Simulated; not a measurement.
# Density of states and valence spectrum of TiAl₂

TiAl₂, orthorhombic, space group Cmmm (No. 65); a = 3.959 Å, b = 12.094 Å and c = 4.032 Å. Computed with LDA (a plane-wave cutoff of 420 eV and 10 × 10 × 10 k-points); the density of states was taken on 14 × 14 × 14 k-points. Each shell's density of states is weighted with its atomic cross section and its angular factor (linearly polarised light, analyser at 30°) and broadened (Gaussian of 0.3 eV, Lorentzian of 0.2 eV growing by 0.03 eV per eV of depth).

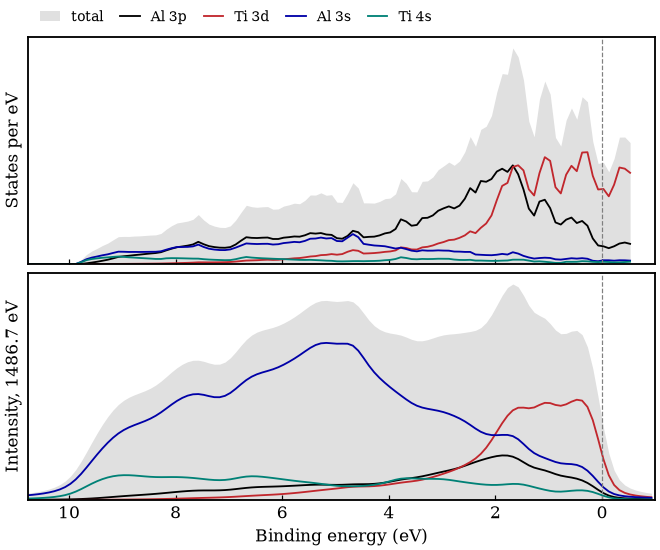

Of the filled states in the plot 17 % are Al 3s, but they give 58 % of the intensity that these states yield at 1486.7 eV, since their cross section per electron is the larger one. In the plot the spectrum peaks at 1.7 eV (a mix, Ti 3d first with 42 %) and 5.2 eV (Al 3s, 79 %).

Measured spectra hold satellites and a background too, and their peaks are shifted by self-energy effects.

The run (SCF, bands and DOS, LDA, TiAl2, 6 atoms, k-mesh 10×10×10, cutoff 420 eV, dense mesh 14×14×14) took 43 s on 2 threads of Arm Neoverse V1, shared host.
